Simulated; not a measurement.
# AlP (triplet): from Hartree-Fock to the top rungs at distance Al1–P2 = 2.640 Å, 6-31G, part 2 of 2

Gaussian basis; 6-31G, core rule «outside noble gas», up to 10 orbitals frozen.

## Step 11: CCSDTQ on UHF

in.yaml

```yaml
crystal:
  periodic: [false, false, false]
  atoms:
    - {symbol: Al, position_ang: [0.000000, 0.000000, 0.000000]}
    - {symbol: P, position_ang: [0.000000, 0.000000, 2.640000]}
basis:
  gaussian: {orbitals: 6-31G}
magnetization: {spin_polarized: true, initial_magnetization: 2}
correlation: {method: ccsdtq, electrons: outside_noble_gas}
```

Run with:

```sh
$ dft run in.yaml --threads 1 --pin off --events-out ev --progress --plain --max-ram 2393MiB
```

Log, cut to the lines that bear on the results:

```text
Functional definition: HF
  name "HF"
  cite "Fock, Z. Phys. 61, 126 (1930) doi:10.1007/BF01340294"
  parent pbe
[...]
494 factors; integrals over basis functions are off by at most 9.7e-8 eV
[...]
mean field -15852.34232838 eV, -582.5628354643 hartree, gradient 1.7e-6 eV, S^2 2.040318; 19 other end points of the search recorded, 0 dependent functions left out
determinant -15852.34232838 eV, -582.5628354643 hartree, with singles and doubles -15854.25067090 eV, -582.6329657586 hartree
determinant -15851.79550921 eV, -582.5427402307 hartree, with singles and doubles -15853.85811305 eV, -582.6185395236 hartree
determinant -15850.37619539 eV, -582.4905814096 hartree, with singles and doubles -15852.06661828 eV, -582.5527033049 hartree
determinant -15850.23060988 eV, -582.4852312409 hartree, with singles and doubles -15852.04033686 eV, -582.5517374809 hartree
[...]
determinant -15849.02393721 eV, -582.4408868383 hartree, with singles and doubles -15850.82008027 eV, -582.5068938782 hartree
determinant -15848.94845713 eV, -582.4381129965 hartree, with singles and doubles -15850.84941728 eV, -582.5079719933 hartree
determinant -15852.34232838 eV, -582.5628354643 hartree, with singles and doubles -15854.25129660 eV, -582.6329887526 hartree
determinant -15851.79550921 eV, -582.5427402307 hartree, with singles and doubles -15853.87993963 eV, -582.6193416357 hartree
10 core orbitals not correlated: weight in the atoms' cores, before any rotation towards them, 1.000 or more for the frozen orbitals, at most 0.000 for the correlated occupied ones
reference -15852.34232838 eV, -582.5628354643 hartree; 5, 3 occupied and 11, 13 virtual orbitals, 494 factors
second order -1.31069131 eV of doubles, -0.00000000 eV of singles
cycle   1  -1.65956940 eV  change   -3.5e-1 eV  update   8.1e-2
[...]
cycle  21  -1.96399230 eV  change   -2.7e-7 eV  update   5.8e-7
Total energy: -15854.30632067 eV, -582.6350108499 hartree
```

Run time: 24 s. Hardware: 1 thread of Arm Neoverse V1, shared host.

From the report: ⟨S²⟩ of the determinant 2.040 (pure triplet: 2.00); correlation -1.9640 eV; T1 0.025; largest double amplitude 0.09.

## Step 12: CASSCF and MRCISD+Q, 4 electrons in 4 orbitals

in.yaml

```yaml
crystal:
  periodic: [false, false, false]
  atoms:
    - {symbol: Al, position_ang: [0.000000, 0.000000, 0.000000]}
    - {symbol: P, position_ang: [0.000000, 0.000000, 2.640000]}
basis:
  gaussian: {orbitals: 6-31G}
magnetization: {spin_polarized: false, initial_magnetization: 2}
correlation: {method: fic_mrcisd_q, electrons: outside_noble_gas, active_space: {window: {electrons: 4, orbitals: 4}}}
```

Launched as before.

Log, cut to the lines that bear on the results:

```text
Functional definition: HF
  name "HF"
  cite "Fock, Z. Phys. 61, 126 (1930) doi:10.1007/BF01340294"
  parent pbe
[...]
278 factors; integrals over basis functions are off by at most 1.1e-4 eV
[...]
mean field -15852.27756693 eV, -582.5604555249 hartree, gradient 1.9e-6 eV, S^2 2.000000; 10 other end points of the search recorded, 0 dependent functions left out
reference -15852.27756693 eV, -582.5604555249 hartree; 15, 13 occupied and 11, 13 virtual orbitals, 278 factors
state -15852.64839535 eV, -582.5740832183 hartree
contracted CI cycle   1: correlation 0.00000000 eV, 0.0000000000 hartree, residual 6.42e0 eV
contracted CI cycle   2: correlation -1.43734880 eV, -0.0528215942 hartree, residual 1.61e0 eV
contracted CI cycle   3: correlation -1.54633128 eV, -0.0568266263 hartree, residual 4.92e-1 eV
[...]
contracted CI cycle   4: correlation -1.54959204 eV, -0.0569464571 hartree, residual 2.52e-1 eV
contracted CI cycle   5: correlation -1.55227384 eV, -0.0570450115 hartree, residual 9.79e-2 eV
contracted CI cycle   6: correlation -1.55267589 eV, -0.0570597865 hartree, residual 3.89e-2 eV
contracted CI cycle   7: correlation -1.55274389 eV, -0.0570622854 hartree, residual 1.61e-2 eV
contracted CI cycle   8: correlation -1.55275545 eV, -0.0570627101 hartree, residual 6.19e-3 eV
contracted CI cycle   9: correlation -1.55275726 eV, -0.0570627769 hartree, residual 2.65e-3 eV
contracted CI cycle  10: correlation -1.55275762 eV, -0.0570627901 hartree, residual 1.33e-3 eV
contracted CI cycle  11: correlation -1.55275772 eV, -0.0570627936 hartree, residual 7.11e-4 eV
state -15852.62524561 eV, -582.5732324810 hartree; corrected -15854.29450686 eV, -582.6345767003 hartree
state -15852.64839535 eV, -582.5740832183 hartree; corrected -15854.32908911 eV, -582.6358475747 hartree
Total energy: -15854.32908911 eV, -582.6358475747 hartree
```

It took 2 s on 1 thread of Arm Neoverse V1, shared host.

From the report: 10 determinants; active occupations 1.95, 1.00, 1.00, 0.05.

## Step 13: CASSCF and NEVPT2, 4 electrons in 4 orbitals

in.yaml, as its differences from that of step 12:

```diff
@@ -8,2 +8,2 @@
 magnetization: {spin_polarized: false, initial_magnetization: 2}
-correlation: {method: fic_mrcisd_q, electrons: outside_noble_gas, active_space: {window: {electrons: 4, orbitals: 4}}}
+correlation: {method: sc_nevpt2, electrons: outside_noble_gas, active_space: {window: {electrons: 4, orbitals: 4}}}
```

The command is unchanged.

Log, cut to the lines that bear on the results:

```text
Functional definition: HF
  name "HF"
  cite "Fock, Z. Phys. 61, 126 (1930) doi:10.1007/BF01340294"
  parent pbe
[...]
278 factors; integrals over basis functions are off by at most 1.1e-4 eV
[...]
mean field -15852.27756693 eV, -582.5604555249 hartree, gradient 1.9e-6 eV, S^2 2.000000; 10 other end points of the search recorded, 0 dependent functions left out
reference -15852.27756693 eV, -582.5604555249 hartree; 15, 13 occupied and 11, 13 virtual orbitals, 278 factors
state -15852.64839535 eV, -582.5740832183 hartree
state -15852.64839535 eV, -582.5740832183 hartree; corrected -15853.73629050 eV, -582.6140626275 hartree
state -15852.62524561 eV, -582.5732324810 hartree
state -15852.62524561 eV, -582.5732324810 hartree; corrected -15853.69832798 eV, -582.6126675306 hartree
state -15852.64839535 eV, -582.5740832183 hartree; corrected -15853.73629050 eV, -582.6140626275 hartree
Total energy: -15853.73629050 eV, -582.6140626275 hartree
```

It took 1.4 s on 1 thread of Arm Neoverse V1, shared host.

From the report: 10 determinants; active occupations 1.95, 1.00, 1.00, 0.05.

## Step 14: CASSCF and MRCISD+Q, 8 electrons in 8 orbitals

in.yaml

```yaml
crystal:
  periodic: [false, false, false]
  atoms:
    - {symbol: Al, position_ang: [0.000000, 0.000000, 0.000000]}
    - {symbol: P, position_ang: [0.000000, 0.000000, 2.640000]}
basis:
  gaussian: {orbitals: 6-31G}
magnetization: {spin_polarized: false, initial_magnetization: 2}
correlation: {method: fic_mrcisd_q, electrons: outside_noble_gas, active_space: {window: {electrons: 8, orbitals: 8}, shells: [{species: Al, l: s, shell: 3}, {species: Al, l: p, shell: 3}, {species: P, l: s, shell: 3}, {species: P, l: p, shell: 3}]}}
```

Same command.

Log, cut to the lines that bear on the results:

```text
Functional definition: HF
  name "HF"
  cite "Fock, Z. Phys. 61, 126 (1930) doi:10.1007/BF01340294"
  parent pbe
[...]
494 factors; integrals over basis functions are off by at most 9.7e-8 eV
[...]
mean field -15852.27759101 eV, -582.5604564101 hartree, gradient 9.5e-7 eV, S^2 2.000000; 10 other end points of the search recorded, 0 dependent functions left out
reference -15852.27759101 eV, -582.5604564101 hartree; 15, 13 occupied and 11, 13 virtual orbitals, 494 factors
state -15853.49521703 eV, -582.6052033408 hartree
contracted CI cycle   1: correlation 0.00000000 eV, 0.0000000000 hartree, residual 5.20e0 eV
contracted CI cycle   2: correlation -0.75228740 eV, -0.0276460520 hartree, residual 1.08e0 eV
contracted CI cycle   3: correlation -0.78616451 eV, -0.0288910127 hartree, residual 2.25e-1 eV
contracted CI cycle   4: correlation -0.78776081 eV, -0.0289496758 hartree, residual 5.44e-2 eV
contracted CI cycle   5: correlation -0.78784722 eV, -0.0289528514 hartree, residual 1.46e-2 eV
contracted CI cycle   6: correlation -0.78785357 eV, -0.0289530848 hartree, residual 3.44e-3 eV
contracted CI cycle   7: correlation -0.78785391 eV, -0.0289530973 hartree, residual 7.66e-4 eV
state -15853.49521703 eV, -582.6052033408 hartree; corrected -15854.30369833 eV, -582.6349144808 hartree
Total energy: -15854.30369833 eV, -582.6349144808 hartree
Checks for a lower state left out: starts, orbital_swaps
```

Run time: 3.6 s. Hardware: 1 thread of Arm Neoverse V1, shared host.

From the report: 1,184 determinants; active occupations 2.00, 1.95, 1.90, 1.00, 1.00, 0.06, 0.05, 0.05.

## Step 15: CASSCF and NEVPT2, 8 electrons in 8 orbitals

in.yaml

```yaml
crystal:
  periodic: [false, false, false]
  atoms:
    - {symbol: Al, position_ang: [0.000000, 0.000000, 0.000000]}
    - {symbol: P, position_ang: [0.000000, 0.000000, 2.640000]}
basis:
  gaussian: {orbitals: 6-31G}
magnetization: {spin_polarized: false, initial_magnetization: 2}
correlation: {method: sc_nevpt2, electrons: outside_noble_gas, active_space: {window: {electrons: 8, orbitals: 8}, shells: [{species: Al, l: s, shell: 3}, {species: Al, l: p, shell: 3}, {species: P, l: s, shell: 3}, {species: P, l: p, shell: 3}]}}
```

The command is unchanged.

Log, cut to the lines that bear on the results:

```text
Functional definition: HF
  name "HF"
  cite "Fock, Z. Phys. 61, 126 (1930) doi:10.1007/BF01340294"
  parent pbe
[...]
494 factors; integrals over basis functions are off by at most 9.7e-8 eV
[...]
mean field -15852.27759101 eV, -582.5604564101 hartree, gradient 9.5e-7 eV, S^2 2.000000; 10 other end points of the search recorded, 0 dependent functions left out
reference -15852.27759101 eV, -582.5604564101 hartree; 15, 13 occupied and 11, 13 virtual orbitals, 494 factors
state -15853.49521703 eV, -582.6052033408 hartree
state -15853.49521703 eV, -582.6052033408 hartree; corrected -15854.06908584 eV, -582.6262926307 hartree
Total energy: -15854.06908584 eV, -582.6262926307 hartree
Checks for a lower state left out: starts, orbital_swaps
```

Run time: 3 s. Hardware: 1 thread of Arm Neoverse V1, shared host.

From the report: 1,184 determinants; active occupations 2.00, 1.95, 1.90, 1.00, 1.00, 0.06, 0.05, 0.05.

## Step 16: Full CI

in.yaml

```yaml
crystal:
  periodic: [false, false, false]
  atoms:
    - {symbol: Al, position_ang: [0.000000, 0.000000, 0.000000]}
    - {symbol: P, position_ang: [0.000000, 0.000000, 2.640000]}
basis:
  gaussian: {orbitals: 6-31G}
magnetization: {spin_polarized: false, initial_magnetization: 2}
correlation: {method: fci, electrons: outside_noble_gas}
```

Same command.

Log, cut to the lines that bear on the results:

```text
Functional definition: HF
  name "HF"
  cite "Fock, Z. Phys. 61, 126 (1930) doi:10.1007/BF01340294"
  parent pbe
[...]
494 factors; integrals over basis functions are off by at most 9.7e-8 eV
[...]
mean field -15852.27759101 eV, -582.5604564101 hartree, gradient 9.5e-7 eV, S^2 2.000000; 10 other end points of the search recorded, 0 dependent functions left out
[...]
determinant -15852.27759101 eV, -582.5604564101 hartree, with singles and doubles -15854.24876876 eV, -582.6328958563 hartree
determinant -15851.53739832 eV, -582.5332548302 hartree, with singles and doubles -15853.85561823 eV, -582.6184478407 hartree
determinant -15852.27759101 eV, -582.5604564101 hartree, with singles and doubles -15854.24912364 eV, -582.6329088976 hartree
determinant -15851.53739832 eV, -582.5332548302 hartree, with singles and doubles -15853.85423736 eV, -582.6183970947 hartree
10 core orbitals not correlated: weight in the atoms' cores, before any rotation towards them, 1.000 or more for the frozen orbitals, at most 0.000 for the correlated occupied ones
reference -15852.27759101 eV, -582.5604564101 hartree; 5, 3 occupied and 11, 13 virtual orbitals, 494 factors
state -15854.30627009 eV, -582.6350089911 hartree
Total energy: -15854.30627009 eV, -582.6350089911 hartree
```

Run time: 9 s. Hardware: 1 thread of Arm Neoverse V1, shared host.

From the report: 827,648 determinants, symmetry A2.

## Step 17: How many determinants matter

Natural occupations of the FCI state about the gap (report; correlated orbitals 1 to 10): 1.981, 1.947, 1.885, 0.993, 0.993, 0.063, 0.049, 0.049, 0.011, 0.006. The count of effectively unpaired electrons, Σ n²(2 − n)², is 2.09; a single determinant of this spin has 2.

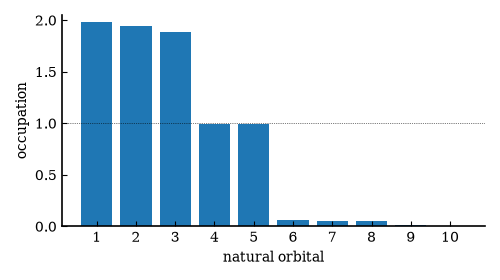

Natural occupations of the FCI state.

## Step 18: All levels against the top one

The yardstick is full CI for this spin, exact in this basis with these frozen cores. Rows without a time come out of other runs: HF, MP2 and CCSD of CCSD(T), CCSDT of CCSDT(Q), CASSCF and MRCISD of the multireference runs.

Differences are taken before rounding.

```
          method  energy from the lowest RHF (meV)  from FCI (meV)   time
             RHF                               0.0         +2028.7       
             UHF                             -64.7         +1964.0       
            RMP2                           -1365.5          +663.2       
            UMP2                           -1375.4          +653.3       
            CISD                           -1880.5          +148.2  1.1 s
           RCCSD                           -1971.5           +57.2       
           UCCSD                           -1973.7           +55.0       
        RCCSD(T)                           -2010.8           +17.9  1.7 s
        UCCSD(T)                           -2010.8           +17.9    4 s
         BCCD(T)                           -2010.1           +18.6  2.4 s
          RCCSDT                           -2025.4            +3.3       
          UCCSDT                           -2025.7            +3.0       
          CISDTQ                           -2025.2            +3.5  3.2 s
       RCCSDT(Q)                           -2027.9            +0.8  4.9 s
       UCCSDT(Q)                           -2028.6            +0.1  7.5 s
         RCCSDTQ                           -2028.6            +0.1   21 s
         UCCSDTQ                           -2028.8            -0.1   24 s
     CASSCF pair                            -370.8         +1657.9       
     NEVPT2 pair                           -1458.7          +570.0  1.4 s
     MRCISD pair                           -1928.7          +100.0       
   MRCISD+Q pair                           -2051.5           -22.8    2 s
  CASSCF valence                           -1217.7          +811.1       
  NEVPT2 valence                           -1791.5          +237.2    3 s
  MRCISD valence                           -2005.5           +23.2       
MRCISD+Q valence                           -2026.1            +2.6  3.6 s
             FCI                           -2028.7               0    9 s
```

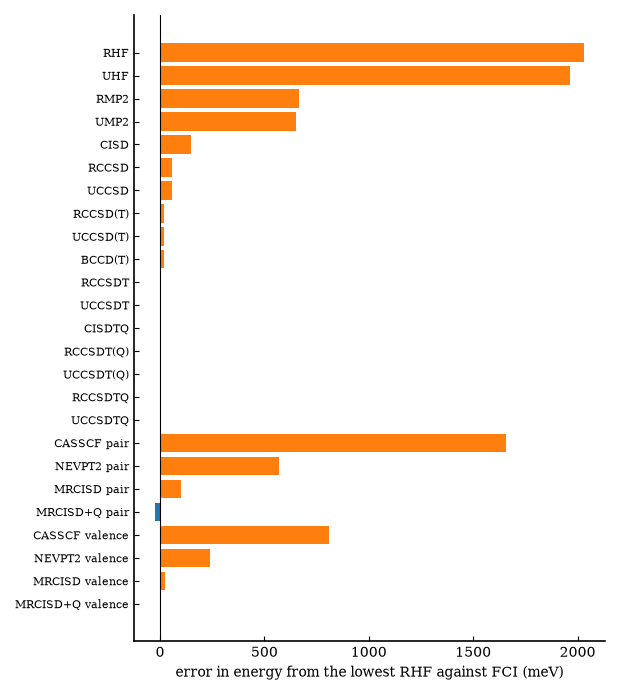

Deviations from FCI, method by method.

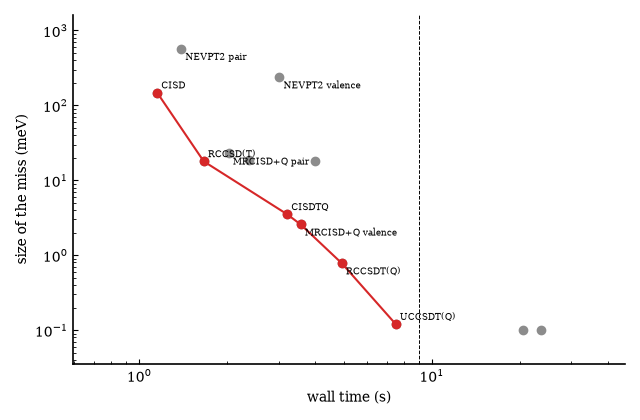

Accuracy for the time spent; red marks the levels that beat every quicker one drawn (of those quicker than the yardstick), and the dashed line is the time of FCI. Only those levels and the largest misses are named. Misses under 0.1 meV are drawn at that value. Times are from a shared host.

## Step 19: Results

The summary covers parts 1 to 2.

| quantity | value |
| --- | --- |
| FCI below the RHF energy | -2.0287 eV |
| RMP2 from FCI | +663.2 meV |
| UMP2 from FCI | +653.3 meV |
| RCCSD from FCI | +57.2 meV |
| RCCSD(T) from FCI | +17.9 meV |
| UCCSD(T) from FCI | +17.9 meV |
| RCCSDT(Q) from FCI | +0.8 meV |
| UCCSDT(Q) from FCI | +0.1 meV |
| NEVPT2 pair from FCI | +570.0 meV |
| MRCISD+Q pair from FCI | -22.8 meV |
| NEVPT2 valence from FCI | +237.2 meV |
| levels within 1 kcal/mol (43 meV) | RCCSD(T), UCCSD(T), BCCD(T), RCCSDT, UCCSDT, CISDTQ, RCCSDT(Q), UCCSDT(Q), RCCSDTQ, UCCSDTQ, MRCISD+Q pair, MRCISD valence, MRCISD+Q valence |
| T1 diagnostic | 0.028 |
| effectively unpaired electrons | 2.09 |

RCCSD(T) lands +17.9 meV from the yardstick (0.9 % of the correlation energy). MRCISD+Q pair falls below full CI: the +Q correction isn't variational, and the cores differ from full CI's. One determinant dominates. Of the multireference levels listed MRCISD+Q valence comes nearest in total energy (+2.6 meV), which doesn't show that its space is the better one. These misses are within one basis, not against nature; the frozen cores of restricted and unrestricted runs differ, which can shift their rows.

UCCSDT(Q) reaches 0.1 meV from the reference in 7.5 s, where FCI took 9 s; the quickest level in the cost chart, CISD, takes 1.1 s and misses by 148.2 meV.
